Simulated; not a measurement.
# Series on P-1 (COD entry) HgC4F6, by atoms in the cell

Do the results settle as the cell grows, and how fast does the cost rise?

Computed with an electronic-structure code: Kohn-Sham DFT, r2SCAN, PAW (set soft_2). Every run is a single point, with the atoms held where the recipe put them (cutoff of the plane-wave runs 500 eV, gaussian smearing of 0.05 eV).

First member: P-1 (COD entry) HgC4F6 (cell 4.956, 5.733, 6.394, 104.6, 109.3, 107.2), 2 x 2 x 1 conventional cells; ideal positions.

Last member: P-1 (COD entry) HgC4F6 (cell 4.956, 5.733, 6.394, 104.6, 109.3, 107.2), 2 x 2 x 4 conventional cells; ideal positions.

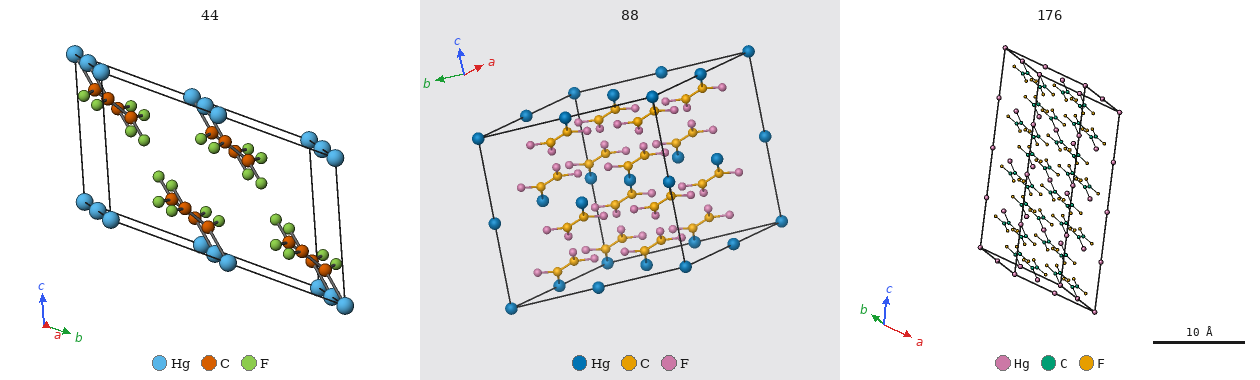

Three members of the series, labelled by atoms in the cell. Bonds to atoms that aren't drawn are left out. Some periodic images of atoms are drawn too.

The members:

```
atoms in the cell  reduced formula  atoms  valence electrons  k-mesh        basis  density (g/cm³)
               44           HgC4F6     44                312   1×1×1  plane waves             3.99
               88           HgC4F6     88                624   1×1×1  plane waves             3.99
              176           HgC4F6    176               1248   1×1×1  plane waves             3.99
```

The input of the first member, without its atom lines; other members have their own cell and atoms, and may differ in mesh, basis and outputs:

```yaml
crystal:
  lattice:
    - [9.912, 0.0, 0.0]
    - [-3.38294, 10.95559, 0.0]
    - [-2.11542, -2.33664, 5.56312]
  atoms:
    [... 44 lines ...]
kpoints:
  mp_grid: { grid: [1, 1, 1] }
hamiltonian:
  xc: r2scan
scf:
  occupations: { method: gaussian, width: 0.05 }
output:
  forces: true
  stress: true
  populations: intrinsic
  dos:
    method: { smearing: { sigma: 0.1 } }
    de: 0.1
    projected: { site_lists: { C: [C], F: [F], Hg: [Hg] } }
  eigenvalues: true
  write_density: true
  write_potential: true
  volumetric_format: npy
```

Q: What do these runs give, and what do they cost?

Results; charges are mean intrinsic-atomic-orbital charges in e:

```
atoms in the cell  energy less the largest cell's (meV/atom)  pressure (GPa)  r.m.s. force (eV/Å)  gap (eV)  q(Hg)   q(C)   q(F)
               44                                       -8.1            4.48                0.452                4.16  +1.10  +0.13  -0.27
               88                                        0.1            4.74                0.468                3.92  +1.11  +0.13  -0.27
              176                                        0.0            4.74                0.468                3.92  +1.11  +0.13  -0.27
```

The gap is that between the highest filled and lowest empty Kohn-Sham level on the run's k-points.

Bonds in each cell, which the recipe sets and DFT didn't move; cutoffs follow each cell's own g(r) within set bounds (mean length in Å, and neighbours of the second kind about the first):

```
atoms in the cell  C-F length  C-F count  C-C length  C-C count
               44       1.323       1.50       1.317       1.00
               88       1.323       1.50       1.317       1.00
              176       1.323       1.50       1.317       1.00
```

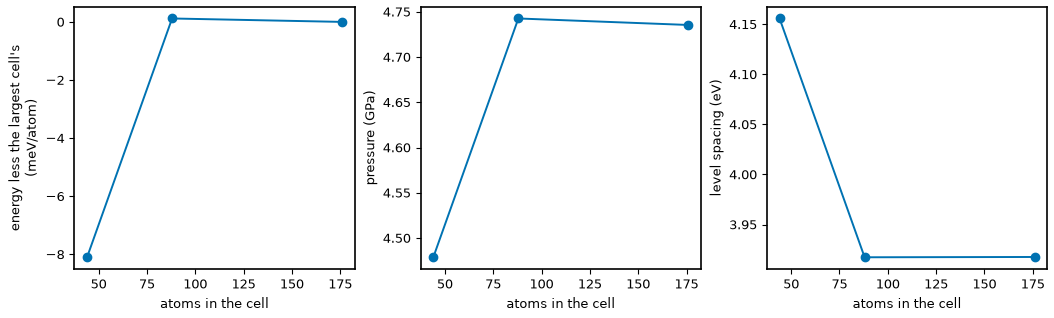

Results against atoms in the cell.

Cost on 8 threads of Arm Neoverse V2, shared host:

```
atoms in the cell  atoms              basis  k-mesh  SCF cycles     time  host memory (GiB)  Δ force from the first basis (meV/Å)
               44     44        plane waves   1×1×1           8    6.5 s                2.0                                     -
               44     44  support functions   1×1×1          14  5.3 min                7.4                                   4.1
               88     88        plane waves   1×1×1           9     20 s                3.8                                     -
              176    176        plane waves   1×1×1           9     82 s                9.1                                     -
```

The force difference holds the basis error of the plane-wave run too, whose cutoff is lower than the one behind the functions' grid. Times include the outputs that each run asked for, on hosts shared with other jobs.

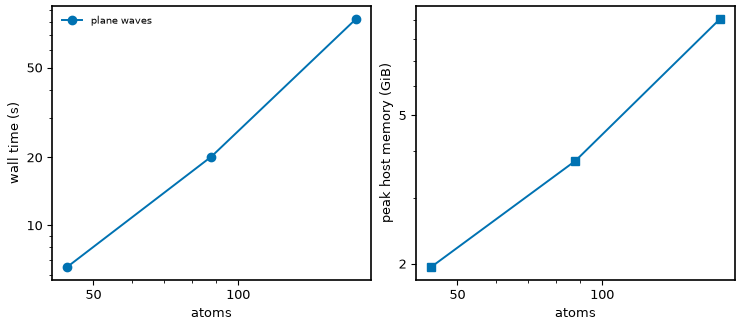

Wall time and memory against the number of atoms.

What the series shows: The energy per atom of the smallest cell lies 8.1 meV below that of the largest; what changes from cell to cell is the k-sampling. The two largest cells differ by 0.1 meV/atom. The gap goes from 4.16 eV at 44 to 3.92 eV at 176 atoms; some meshes are coarse and needn't hold the band edges. The pressure goes from 4.5 GPa at 44 to 4.7 GPa at 176 atoms. Along some axis the sampled length (cell times mesh) is the same in the first and the last member, so the sampling there doesn't improve.

Caveats: Spin–orbit coupling is left out, which matters for the levels of the heavy elements.

[Logs are printed without paths, hosts, clocks, repeated set-up lines and the standing remarks that a program may print on its own settings, such as how far it seeks lower states.]

[Hosts, paths, dates, database ids (printed as entryN), source tags and the programs' standing remarks are cut or masked in the printed files.]
